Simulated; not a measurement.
# Single-point calculation, with input and output: Ir4Ru

- system: Ir4Ru (I4/m, 5 atoms in the cell)
- method: DFT PBE, scalar-relativistic, plane waves, PAW, no spin polarisation

The structure was made by a generator, so it may or may not be a known phase. Figures and captions count atoms from 1; the log counts them from 0 in places.

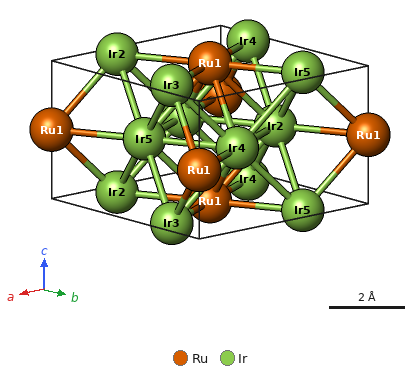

*The structure (ball-and-stick view of the cell 2 times as large as that of the calculation, set on its symmetry axes, seen at an oblique angle; atoms are numbered from 1 in the order of the input).*

Near neighbours in the crystal (not all of them lie inside the picture): Ru has 12 Ir at 2.71 Å; Ir has 9 Ir at 2.71 Å and 3 Ru at 2.71 Å.

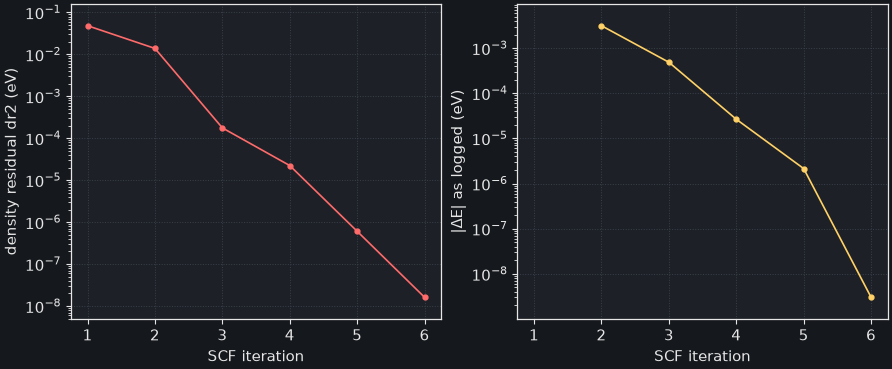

*Convergence of the self-consistent field: density residual dr2 and size of the energy change against the SCF iteration.*

The residual falls at every step.

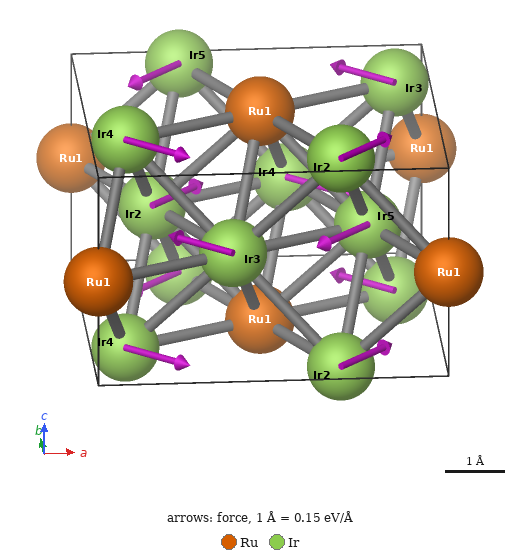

*Forces on the atoms as pink arrows (ball-and-stick view of the cell 2 times as large as that of the calculation, set on its symmetry axes, seen at an oblique angle; atoms are numbered from 1 in the order of the input).*

The largest act on all 4 Ir atoms (0.21 eV/Å). The geometry is not a stationary point of this energy.

The input and output of the run follow.

Input
```yaml
crystal:
  lattice:
    - [-3.02798363, 3.02798363, 1.915065]
    - [3.02798363, -3.02798363, 1.915065]
    - [3.02798363, 3.02798363, -1.915065]
  atoms:
    - { symbol: Ru, position: [0.5, 0.5, 0.0] }
    - { symbol: Ir, position: [0.9, 0.7, 0.6] }
    - { symbol: Ir, position: [0.3, 0.9, 0.2] }
    - { symbol: Ir, position: [0.7, 0.1, 0.8] }
    - { symbol: Ir, position: [0.1, 0.3, 0.4] }
basis:
  ecutwfc: 420
kpoints:
  mp_grid: { grid: [6, 6, 6] }
hamiltonian:
  xc: pbe
scf:
  occupations: { method: gaussian, width: 0.1 }
  lower_state_search: "off"
output:
  forces: true
  stress: true
  eigenvalues: true
```

Launched with:
```bash
dft run input.yaml --threads 1 --pin off --max-ram 2560MiB --backend cpu --events-out ev --progress --plain --runs-dir out
```

What the program printed
```
Engine: dft, x86_64-unknown-linux-gnu
Pseudopotentials: kind: paw
Pseudopotential: Ru, paw, valence charge 16, recommended cutoff 420 eV (normal), Ru.paw
Pseudopotential: Ir, paw, valence charge 17, recommended cutoff 420 eV (normal), Ir.paw
Functional definition: PBE
  parameter kappa = 0.804
  parameter beta = 0.06672455060314922
  exchange = pbe_x(kappa = kappa, mu = beta*pi^2/3)
  correlation = pbe_c(beta = beta)
Crystal: 5 atoms, lattice volume = 70.235 Å³
Basis set: ecut = 420 eV, 1359 PW (Γ), exchange–correlation on 64×64×64 points (8 copies of the dense FFT grid, shifted against one another)
Bands: 51, of which v1, the nominal top of the filled ones, is band 42 counted from 1 (41 counted from 0)
Symmetry: 8 space group operations
Space group: I4/m (ITA 87), of the structure as read, at distance tolerance 4.1e-5 Å
k-points: 36 of 216
Non-local potential: Ru, projectors of the file, l = 0: 3, l = 1: 2, l = 2: 2, l = 3: 1
Non-local potential: Ir, projectors of the file, l = 0: 3, l = 1: 2, l = 2: 2, l = 3: 1
PAW form: soft (Blöchl's): semilocal exchange-correlation on the pseudo side does not see the compensation charge
PAW one-centre angular grid: Ru, 590 points (default); XC on 64 Gauss nodes
PAW one-centre angular grid: Ir, 590 points (default); XC on 64 Gauss nodes
Initial density: superposition of atomic densities (neutral atoms: chi_scale 0, normalization atom), corrected by the library's trained network
Initial wavefunctions: pseudopotential atomic-orbital guess
Functional: x = pbe(κ = 0.804, μ = 0.2195149727645171), c = pbe(β = 0.06672455060314922)
SCF iter   1: F=—  HF=-53620.048126 eV  |F-HF|=—  |Δ(HF+E_count)|=         —  Δρ=6.82e-3  dr2=4.84e-2  ethr=1.77e-3  ⟨swp⟩=5.2  Hψ=5827  notcnv=0  defer=3
preconditioner: auto → Kerker (q_TF=auto, 2.811 Å⁻¹)  [metal: Δε(μ)=0.012 eV  Ē_g=6.922 eV  σ=0.100 eV  W_gap=0.07  n_scr=16 (ndim 8)  ℏωp=29.4 eV  f_vac=0.000  D(μ)=4.61/eV (n_scr^D=46)]
SCF iter   2: F=—  HF=-53620.051271 eV  |F-HF|=—  |Δ(HF+E_count)|=   3.14e-3  Δρ=3.63e-3  dr2=1.39e-2  ethr=5.76e-5  ⟨swp⟩=1.2  Hψ=2131  notcnv=0  defer=5
SCF iter   3: F=—  HF=-53620.051757 eV  |F-HF|=—  |Δ(HF+E_count)|=   4.87e-4  Δρ=4.03e-4  dr2=1.77e-4  ethr=1.65e-5  ⟨swp⟩=1.1  Hψ=1762  notcnv=0  defer=5
SCF iter   4: F=—  HF=-53620.051731 eV  |F-HF|=—  |Δ(HF+E_count)|=   2.66e-5  Δρ=1.16e-4  dr2=2.24e-5  ethr=2.11e-7  ⟨swp⟩=2.1  Hψ=3112  notcnv=0  defer=5
SCF iter   5: F=—  HF=-53620.051729 eV  |F-HF|=—  |Δ(HF+E_count)|=   2.15e-6  Δρ=3.38e-5  dr2=6.07e-7  ethr=2.67e-8  ⟨swp⟩=1.1  Hψ=1795  notcnv=0  defer=5
SCF iter   6: F=-53620.051729 eV  HF=-53620.051729 eV  |F-HF|=4.74e-9  |Δ(HF+E_count)|=   3.03e-9  Δρ=5.15e-6  dr2=1.62e-8  ethr=1.19e-10  ⟨swp⟩=8.1  Hψ=6659  notcnv=0
SCF 1 converged in 6 iterations: F = -53620.051729 eV  dr2 = 1.62e-8
  greatest PAW one-centre occupation: 1.000 electrons in one spin orbital (limit 2), on the Ir atom at site 4 (counted from 0), in its partial waves of l = 0
SCF converged after 6 iterations
Free energy (F): -53620.051729 eV
Harris-Foulkes:  -53620.051729 eV  (|F-HF|=4.74e-9)
Internal energy: -53620.028482 eV  (E = F + TS)
E sigma→0 (E₀):  -53620.040105 eV
Entropy (-TS):   -0.023247 eV (-4.649 meV/atom)
Fermi energy:    25.302653 eV
--- Per-component energies (eV) ---
  E_band       = -386.485827
  E_kinetic    = 3007.088564
  E_local      = -5517.393796  (includes V_loc(G=0)·N_el)
  E_nonlocal   = 633.749819
  E_hartree    = 2040.126767
  E_xc         = -1263.504031
  E_vxc        = -1441.123349  (∫ρ·V_xc dr)
  E_paw        = -40354.356459  (= ΣΔE_a)
  E_vpaw       = -1149.061143  (= ΣTr[D̂ρ^β])
  E_aug_tail   = 0.000062  (compensation charges beyond the density's cutoff)
  E_ewald      = -12165.739408
  E_smearing   = -0.023247  (= −TS)
  E_closure    = 0.000000  (closes the sum)
  Σ components = -53620.051729   (vs F -53620.051729, Δ=0.00e0)
--- Forces (eV/Å), atoms counted from 1 ---
  atom   1  Ru     0.00000000     0.00000000     0.00000000
  atom   2  Ir     0.14558156    -0.15755152     0.00000000
  atom   3  Ir    -0.15755152    -0.14558156     0.00000000
  atom   4  Ir     0.15755152     0.14558156     0.00000000
  atom   5  Ir    -0.14558156     0.15755152     0.00000000
  max |Σ_I F_I| component: 2.78e-17 eV/Å
--- Stress (GPa, compression-positive) ---
        7.340170      -0.000001      -0.000000
        0.000001       7.340170       0.000000
       -0.000000       0.000000       7.624769
  P = ⅓ Tr σ = 7.4350 GPa (74.350 kbar)
--- Band table (eV; the first three rows and the last of 36) ---
  k-point 0: bands = ["-67.4865", "-67.4183", "-67.4183", "-67.4183", "-47.7773", "-24.5947", "-24.5922", "-24.4226", "-24.4226", "-24.4009", "-24.4000", "-24.4000", "-24.2155", "-24.2127", "-24.0624", "-24.0497", "-24.0497", "-17.7803", "-17.7780", "-17.7780", "14.7460", "19.2800", "19.2800", "19.5412", "19.7111", "19.7362", "19.8982", "20.1025", "20.1025", "20.9116", "20.9116", "21.0792", "21.1432", "21.7385", "21.7385", "21.8939", "24.1826", "24.1841", "24.1872", "24.1872", "24.5156", "24.5891", "26.0364", "26.0536", "26.1740", "26.1740", "30.3511", "30.6397", "30.6397", "31.1913", "35.5049"]
  k-point 1: bands = ["-67.4830", "-67.4263", "-67.4178", "-67.4143", "-47.7774", "-24.6135", "-24.5625", "-24.4722", "-24.4337", "-24.4015", "-24.3977", "-24.3192", "-24.2177", "-24.2011", "-24.0841", "-24.0702", "-24.0489", "-17.7807", "-17.7798", "-17.7772", "15.0674", "18.5629", "19.0359", "19.2121", "19.4893", "19.6725", "19.7746", "20.2981", "20.4163", "20.8949", "20.9899", "21.0471", "21.5381", "21.8963", "21.9212", "22.8985", "23.7433", "23.8268", "24.1300", "24.2743", "24.5227", "25.0355", "25.2008", "25.6427", "26.5646", "26.8680", "28.5289", "30.2453", "30.6459", "33.1794", "34.9339"]
  k-point 2: bands = ["-67.4738", "-67.4377", "-67.4165", "-67.4133", "-47.7775", "-24.6438", "-24.5213", "-24.5028", "-24.4252", "-24.4044", "-24.3584", "-24.2449", "-24.2231", "-24.1927", "-24.1640", "-24.0920", "-24.0484", "-17.7862", "-17.7788", "-17.7755", "15.9530", "17.9088", "18.4433", "18.6597", "19.0641", "19.3956", "19.9233", "20.2536", "20.4105", "20.8254", "21.2194", "21.4312", "21.7079", "22.2942", "22.3265", "23.5412", "23.7670", "23.8142", "23.9630", "24.1317", "24.6545", "25.0285", "25.5371", "26.0258", "26.7271", "26.8648", "26.8705", "29.0252", "30.7847", "33.4227", "34.3504"]
  k-point 35: bands = ["-67.4411", "-67.4410", "-67.4410", "-67.4184", "-47.7778", "-24.6363", "-24.5319", "-24.5011", "-24.3975", "-24.3975", "-24.2212", "-24.2212", "-24.2084", "-24.2084", "-24.2082", "-24.1566", "-24.1296", "-17.7847", "-17.7847", "-17.7765", "17.6761", "18.2038", "18.3300", "18.3300", "18.5136", "19.2013", "19.3032", "19.3112", "19.7245", "19.7245", "21.6467", "21.6467", "21.9816", "22.0217", "24.3590", "24.3785", "24.3957", "24.3957", "24.5632", "24.5632", "24.5726", "24.6325", "26.3768", "26.5663", "26.5663", "26.6354", "26.7754", "26.9763", "26.9763", "27.3880", "36.4927"]
```

Summary

| quantity | value |
| --- | --- |
| outcome | converged |
| space group (tolerance 0.01 Å) | I4/m (87) |
| electrons treated | 84 |
| free energy | −53620.0517 eV |
| Fermi energy | 25.303 eV |
| gap on the k-point mesh | none (metallic) |
| pressure | 7.44 GPa |
| largest force (length of the vector) | 0.215 eV/Å |
| hardware | 1 thread of Intel Xeon @ 2.70GHz, 189 GiB of memory available, shared host |
| wall time | 5.7 s |
| peak memory | 0.42 GiB |

Notes

Spin–orbit coupling is left out, which matters for Ir. The cell is under a pressure of 7.4 GPa at this level, so it is not at its equilibrium volume.
